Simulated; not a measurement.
**Ge2PH (singlet): geometry optimisation**

Aim: relax a generated start of Ge2PH (singlet) and see which bonds hold.

Program: an electronic-structure code, Gaussian basis. Level of theory: RKS PBE0/def2-TZVP. These are calculated values, not measurements.

## Step 1: Where the work starts

4 atoms, charge 0, spin multiplicity 1.

Atoms are counted from 1 here; the program's logs count them from 0.

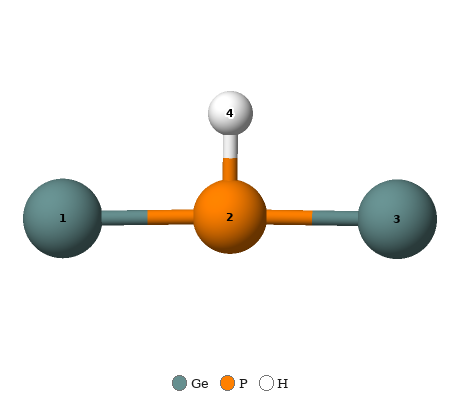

As it starts; germanium teal, phosphorus orange, hydrogen white; atoms are numbered from 1 in the order of the file.

The start was built by rule and, where that kept it together, relaxed with GFN2-xTB. Sticks and bond lists go by distance. No spin-orbit coupling is included. 

## Step 2: The run

in.yaml

```yaml
crystal:
  periodic: [false, false, false]
  atoms:
    - {symbol: Ge, position_ang: [-2.237928, -0.355187, -0.002173]}
    - {symbol: P, position_ang: [-0.002589, -0.330459, -0.000102]}
    - {symbol: Ge, position_ang: [2.233311, -0.366753, -0.001039]}
    - {symbol: H, position_ang: [0.007207, 1.052399, 0.003314]}
basis:
  gaussian: {orbitals: def2-TZVP}
hamiltonian: {xc: pbe0}
relax: {f_tol: 0.004, max_steps: 80}
```

Run with:

```bash
dft run in.yaml --threads 1 --pin off --events-out ev --progress --plain --max-ram 2176MiB
```

What it wrote:

```text
Functional definition: PBE0
  name "PBE0"
  cite "Adamo & Barone, J. Chem. Phys. 110, 6158 (1999) doi:10.1063/1.478522"
  cite "Perdew, Burke & Ernzerhof, Phys. Rev. Lett. 77, 3865 (1996) doi:10.1103/PhysRevLett.77.3865"
  parent pbe
  parameter a = 0.25
  parameter kappa = 0.804
  parameter beta = 0.06672455060314922
  exchange = (1 - a)*pbe_x(kappa = kappa, mu = beta*pi^2/3) + a*exact_x
  correlation = pbe_c(beta = beta)
1128 factors; their error is unknown
mean field evaluation 1: about -122318.9541 eV, gradient 2.6e1 eV
mean field evaluation 2: about -122315.1871 eV, gradient 4.3e1 eV
mean field evaluation 4: about -122319.7709 eV, gradient 1.4e1 eV
mean field evaluation 8: about -122321.2591 eV, gradient 1.5e-1 eV
mean field evaluation 16: about -122321.2591 eV, gradient 2.7e-5 eV
mean field evaluation 32: about -122321.2152 eV, gradient 1.9e-1 eV
mean field -122321.25910645 eV, -4495.2233598348 hartree, gradient 2.8e-7 eV, S^2 0.000000; 3 other end points of the search recorded, 0 dependent functions left out
the calculation of the forces begins
reference -122321.25912830 eV, -4495.2233606377 hartree; 40, 40 occupied and 99, 99 virtual orbitals, 1128 factors
relax step   1: F+E_penalty+E_count = -122321.25910645 eV  Δ(F+E_penalty+E_count) = +0.000e0 eV  max|allowed force component| = 1.335e0 eV/Å  Δτ_max = 0.0000 Å  (141 SCF iters, accepted)
these checks for a lower state are left out or cut short: starts, cluster_reference, orbital_swaps, neighbouring_geometries, increment
1128 factors; their error is unknown
mean field -122321.29498881 eV, -4495.2246784871 hartree, gradient 4.4e-6 eV, S^2 0.000000; 0 other end points of the search recorded, 0 dependent functions left out
the calculation of the forces begins
reference -122321.29501054 eV, -4495.2246792857 hartree; 40, 40 occupied and 99, 99 virtual orbitals, 1128 factors
relax step   2: F+E_penalty+E_count = -122321.29498881 eV  Δ(F+E_penalty+E_count) = -3.588e-2 eV  max|allowed force component| = 6.109e-1 eV/Å  Δτ_max = 0.0323 Å  (54 SCF iters, accepted)
these checks for a lower state are left out or cut short: starts, cluster_reference, orbital_swaps, neighbouring_geometries, increment
1128 factors; their error is unknown
mean field evaluation 64: about -122321.3155 eV, gradient 2.0e-5 eV
mean field -122321.31554319 eV, -4495.2254338467 hartree, gradient 9.7e-6 eV, S^2 0.000000; 0 other end points of the search recorded, 0 dependent functions left out
the calculation of the forces begins
reference -122321.31556466 eV, -4495.2254346358 hartree; 40, 40 occupied and 99, 99 virtual orbitals, 1128 factors
relax step   3: F+E_penalty+E_count = -122321.31554319 eV  Δ(F+E_penalty+E_count) = -2.055e-2 eV  max|allowed force component| = 9.604e-2 eV/Å  Δτ_max = 0.0907 Å  (52 SCF iters, accepted)
[... from here on, the SCF cycles and remarks between the steps are left out ...]
relax step   4: F+E_penalty+E_count = -122321.32438532 eV  Δ(F+E_penalty+E_count) = -8.842e-3 eV  max|allowed force component| = 1.956e-1 eV/Å  Δτ_max = 0.0442 Å  (55 SCF iters, accepted)
relax step   5: F+E_penalty+E_count = -122321.38651195 eV  Δ(F+E_penalty+E_count) = -6.213e-2 eV  max|allowed force component| = 5.270e-1 eV/Å  Δτ_max = 0.1135 Å  (52 SCF iters, accepted)
relax step   6: F+E_penalty+E_count = -122321.60930089 eV  Δ(F+E_penalty+E_count) = -2.228e-1 eV  max|allowed force component| = 9.051e-1 eV/Å  Δτ_max = 0.1951 Å  (43 SCF iters, accepted)
relax step   7: F+E_penalty+E_count = -122321.83373093 eV  Δ(F+E_penalty+E_count) = -2.244e-1 eV  max|allowed force component| = 8.971e-1 eV/Å  Δτ_max = 0.1987 Å  (39 SCF iters, accepted)
relax step   8: F+E_penalty+E_count = -122322.01955381 eV  Δ(F+E_penalty+E_count) = -1.858e-1 eV  max|allowed force component| = 1.632e0 eV/Å  Δτ_max = 0.1958 Å  (35 SCF iters, accepted)
relax step   9: F+E_penalty+E_count = -122322.28440743 eV  Δ(F+E_penalty+E_count) = -2.649e-1 eV  max|allowed force component| = 1.150e0 eV/Å  Δτ_max = 0.1917 Å  (33 SCF iters, accepted)
relax step  10: F+E_penalty+E_count = -122322.47575488 eV  Δ(F+E_penalty+E_count) = -1.913e-1 eV  max|allowed force component| = 9.260e-1 eV/Å  Δτ_max = 0.1900 Å  (33 SCF iters, accepted)
relax step  11: F+E_penalty+E_count = -122322.63497550 eV  Δ(F+E_penalty+E_count) = -1.592e-1 eV  max|allowed force component| = 4.495e-1 eV/Å  Δτ_max = 0.1908 Å  (35 SCF iters, accepted)
relax step  12: F+E_penalty+E_count = -122322.70709251 eV  Δ(F+E_penalty+E_count) = -7.212e-2 eV  max|allowed force component| = 3.727e-1 eV/Å  Δτ_max = 0.2000 Å  (34 SCF iters, accepted)
relax step  13: F+E_penalty+E_count = -122322.74973234 eV  Δ(F+E_penalty+E_count) = -4.264e-2 eV  max|allowed force component| = 2.432e-1 eV/Å  Δτ_max = 0.2000 Å  (34 SCF iters, accepted)
relax step  14: F+E_penalty+E_count = -122322.75117218 eV  Δ(F+E_penalty+E_count) = -1.440e-3 eV  max|allowed force component| = 7.160e-1 eV/Å  Δτ_max = 0.1916 Å  (35 SCF iters, accepted)
relax step  15: F+E_penalty+E_count = -122322.78088502 eV  Δ(F+E_penalty+E_count) = -2.971e-2 eV  max|allowed force component| = 1.549e-1 eV/Å  Δτ_max = 0.0410 Å  (30 SCF iters, accepted)
relax step  16: F+E_penalty+E_count = -122322.79491688 eV  Δ(F+E_penalty+E_count) = -1.403e-2 eV  max|allowed force component| = 2.404e-1 eV/Å  Δτ_max = 0.1682 Å  (36 SCF iters, accepted)
relax step  17: F+E_penalty+E_count = -122322.80396132 eV  Δ(F+E_penalty+E_count) = -9.044e-3 eV  max|allowed force component| = 5.721e-1 eV/Å  Δτ_max = 0.1735 Å  (35 SCF iters, accepted)
relax step  18: F+E_penalty+E_count = -122322.82606695 eV  Δ(F+E_penalty+E_count) = -2.211e-2 eV  max|allowed force component| = 3.454e-1 eV/Å  Δτ_max = 0.0864 Å  (34 SCF iters, accepted)
relax step  19: F+E_penalty+E_count = -122322.83406676 eV  Δ(F+E_penalty+E_count) = -8.000e-3 eV  max|allowed force component| = 2.733e-1 eV/Å  Δτ_max = 0.0806 Å  (35 SCF iters, accepted)
relax step  20: F+E_penalty+E_count = -122322.87645387 eV  Δ(F+E_penalty+E_count) = -4.239e-2 eV  max|allowed force component| = 5.165e-1 eV/Å  Δτ_max = 0.1970 Å  (37 SCF iters, accepted)
relax step  21: F+E_penalty+E_count = -122323.02148718 eV  Δ(F+E_penalty+E_count) = -1.450e-1 eV  max|allowed force component| = 6.737e-1 eV/Å  Δτ_max = 0.1949 Å  (34 SCF iters, accepted)
relax step  22: F+E_penalty+E_count = -122323.26125440 eV  Δ(F+E_penalty+E_count) = -2.398e-1 eV  max|allowed force component| = 8.071e-1 eV/Å  Δτ_max = 0.1949 Å  (34 SCF iters, accepted)
relax step  23: F+E_penalty+E_count = -122323.47490107 eV  Δ(F+E_penalty+E_count) = -2.136e-1 eV  max|allowed force component| = 4.983e-1 eV/Å  Δτ_max = 0.1962 Å  (35 SCF iters, accepted)
relax step  24: F+E_penalty+E_count = -122323.49620533 eV  Δ(F+E_penalty+E_count) = -2.130e-2 eV  max|allowed force component| = 2.574e-1 eV/Å  Δτ_max = 0.0712 Å  (31 SCF iters, accepted)
relax step  25: F+E_penalty+E_count = -122323.50070892 eV  Δ(F+E_penalty+E_count) = -4.504e-3 eV  max|allowed force component| = 8.884e-2 eV/Å  Δτ_max = 0.0206 Å  (29 SCF iters, accepted)
relax step  26: F+E_penalty+E_count = -122323.50446591 eV  Δ(F+E_penalty+E_count) = -3.757e-3 eV  max|allowed force component| = 1.692e-1 eV/Å  Δτ_max = 0.0556 Å  (28 SCF iters, accepted)
relax step  27: F+E_penalty+E_count = -122323.50800986 eV  Δ(F+E_penalty+E_count) = -3.544e-3 eV  max|allowed force component| = 1.505e-1 eV/Å  Δτ_max = 0.0417 Å  (28 SCF iters, accepted)
relax step  28: F+E_penalty+E_count = -122323.51265396 eV  Δ(F+E_penalty+E_count) = -4.644e-3 eV  max|allowed force component| = 4.791e-1 eV/Å  Δτ_max = 0.1950 Å  (35 SCF iters, accepted)
relax step  29: F+E_penalty+E_count = -122323.52220046 eV  Δ(F+E_penalty+E_count) = -9.547e-3 eV  max|allowed force component| = 2.130e-1 eV/Å  Δτ_max = 0.0602 Å  (32 SCF iters, accepted)
relax step  30: F+E_penalty+E_count = -122323.53375562 eV  Δ(F+E_penalty+E_count) = -1.156e-2 eV  max|allowed force component| = 2.527e-1 eV/Å  Δτ_max = 0.0910 Å  (32 SCF iters, accepted)
relax step  31: F+E_penalty+E_count = -122323.50354185 eV  Δ(F+E_penalty+E_count) = +3.021e-2 eV  max|allowed force component| = 8.670e-1 eV/Å  Δτ_max = 0.1969 Å  (33 SCF iters, rejected (line search))
relax step  32: F+E_penalty+E_count = -122323.48071240 eV  Δ(F+E_penalty+E_count) = +5.304e-2 eV  max|allowed force component| = 1.049e0 eV/Å  Δτ_max = 0.0759 Å  (33 SCF iters, rejected (line search))
relax step  33: F+E_penalty+E_count = -122323.53878439 eV  Δ(F+E_penalty+E_count) = -5.029e-3 eV  max|allowed force component| = 4.683e-2 eV/Å  Δτ_max = 0.0362 Å  (33 SCF iters, accepted)
relax step  34: F+E_penalty+E_count = -122323.53852020 eV  Δ(F+E_penalty+E_count) = +2.642e-4 eV  max|allowed force component| = 1.601e-1 eV/Å  Δτ_max = 0.0553 Å  (32 SCF iters, rejected (line search))
relax step  35: F+E_penalty+E_count = -122323.53997861 eV  Δ(F+E_penalty+E_count) = -1.194e-3 eV  max|allowed force component| = 3.439e-2 eV/Å  Δτ_max = 0.0270 Å  (29 SCF iters, accepted)
relax step  36: F+E_penalty+E_count = -122323.54014220 eV  Δ(F+E_penalty+E_count) = -1.636e-4 eV  max|allowed force component| = 2.341e-2 eV/Å  Δτ_max = 0.0178 Å  (29 SCF iters, accepted)
these checks for a lower state are left out or cut short: starts, cluster_reference, orbital_swaps, neighbouring_geometries, increment
1128 factors; their error is unknown
mean field evaluation 288: about -122323.5402 eV, gradient 3.2e-5 eV
mean field -122323.54018901 eV, -4495.3071880725 hartree, gradient 6.3e-5 eV, S^2 0.000000; 0 other end points of the search recorded, 0 dependent functions left out
the calculation of the forces begins
reference -122323.54021160 eV, -4495.3071889028 hartree; 40, 40 occupied and 99, 99 virtual orbitals, 1128 factors
relax step  37: F+E_penalty+E_count = -122323.54018901 eV  Δ(F+E_penalty+E_count) = -4.680e-5 eV  max|allowed force component| = 2.042e-3 eV/Å  Δτ_max = 0.0050 Å  (30 SCF iters, accepted)
1128 factors; their error is unknown
mean field -122323.54018901 eV, -4495.3071880725 hartree, gradient 6.3e-5 eV, S^2 0.000000; 1 other end points of the search recorded, 0 dependent functions left out
the calculation of the forces begins
reference -122323.54021160 eV, -4495.3071889028 hartree; 40, 40 occupied and 99, 99 virtual orbitals, 1128 factors
Total energy: -122323.54021160 eV, -4495.3071889028 hartree
Atom 0 at    -1.364500    -1.411876    -0.053074 Å, force     0.000112    -0.001457    -0.000100 eV/Å
Atom 1 at    -1.253087     0.879690     0.122958 Å, force    -0.000876     0.002042     0.000197 eV/Å
Atom 2 at     0.680692    -0.179769    -0.043195 Å, force     0.001756     0.000197    -0.000108 eV/Å
Atom 3 at     1.936895     0.711955    -0.026690 Å, force    -0.000992    -0.000782     0.000011 eV/Å
Dipole moment:     0.173602    -0.168921    -0.020739 e Å
```

Wall time 2.5 min (1 thread of Intel Xeon 6975P-C, shared host); peak memory 0.5 GiB.

Relaxation path: (not every step is listed) (the energy doesn't fall at every step)

```csv
step,energy from step 1 (eV),largest force component (eV/Å)
1,0.0000,1.3348
2,-0.0359,0.6109
3,-0.0564,0.0960
4,-0.0653,0.1956
5,-0.1274,0.5270
6,-0.3502,0.9051
7,-0.5746,0.8971
8,-0.7604,1.6319
9,-1.0253,1.1501
11,-1.3759,0.4495
13,-1.4906,0.2432
15,-1.5218,0.1549
17,-1.5449,0.5721
19,-1.5750,0.2733
21,-1.7624,0.6737
23,-2.2158,0.4983
25,-2.2416,0.0888
27,-2.2489,0.1505
29,-2.2631,0.2130
31,-2.2444,0.8670
32,-2.2216,1.0491
33,-2.2797,0.0468
34,-2.2794,0.1601
35,-2.2809,0.0344
36,-2.2810,0.0234
37,-2.2811,0.0020
```

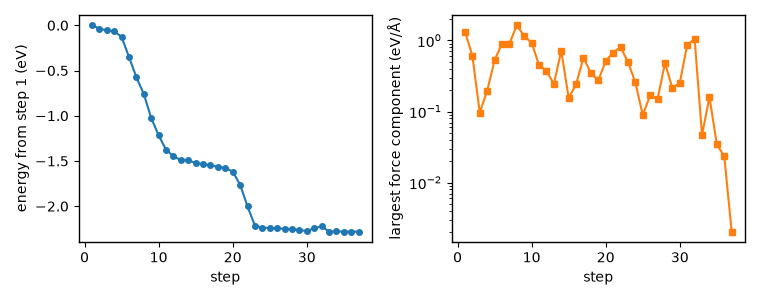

Energy and force, step by step.

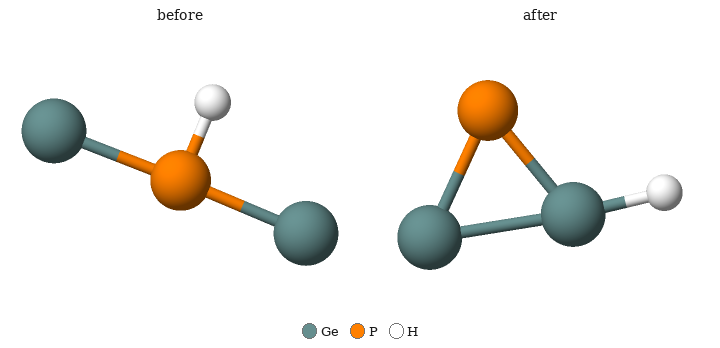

Before and after, at one scale.

Close pairs (by a distance rule), those that changed most:

```
   bond  before (Å)  after (Å)  change (Å)
Ge1–Ge3       4.471      2.388      -2.084
  P2–H4       1.383      3.198      +1.815
 Ge3–H4       2.640      1.541      -1.099
 Ge1–P2       2.235      2.301      +0.066
 P2–Ge3       2.236      2.211      -0.025
```

Mulliken charges at the end point, from the report:

```csv
atom,value (e)
Ge1,0.16
P2,-0.23
Ge3,0.01
H4,0.07
```

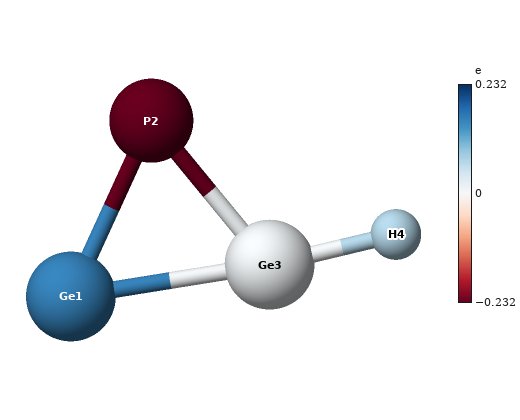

Mulliken charges at the end point, from the report, as colours on the atoms.

At the end: Bond lengths: Ge1–P2 2.301 Å, Ge1–Ge3 2.388 Å, P2–Ge3 2.211 Å, Ge3–H4 1.541 Å. Angles: P2–Ge1–Ge3 56.2°, Ge1–P2–Ge3 63.9°, Ge1–Ge3–P2 59.9°, Ge1–Ge3–H4 175.7°, P2–Ge3–H4 115.8°.

## Step 3: Summary of results

| quantity | value |
| --- | --- |
| steps | 37 |
| energy gained | 2.281 eV |
| shift from the start (rms) | 1.535 Å |
| total energy | -122323.5402 eV |
| dipole moment | 1.17 D |

In words: By distance, Ge1–Ge3, Ge3–H4 formed and P2–H4 opened. Ge1–Ge3 went from 4.471 to 2.388 Å. No vibrations were run, so this is a stationary point, not a proven minimum, and this spin need not be the ground state's.
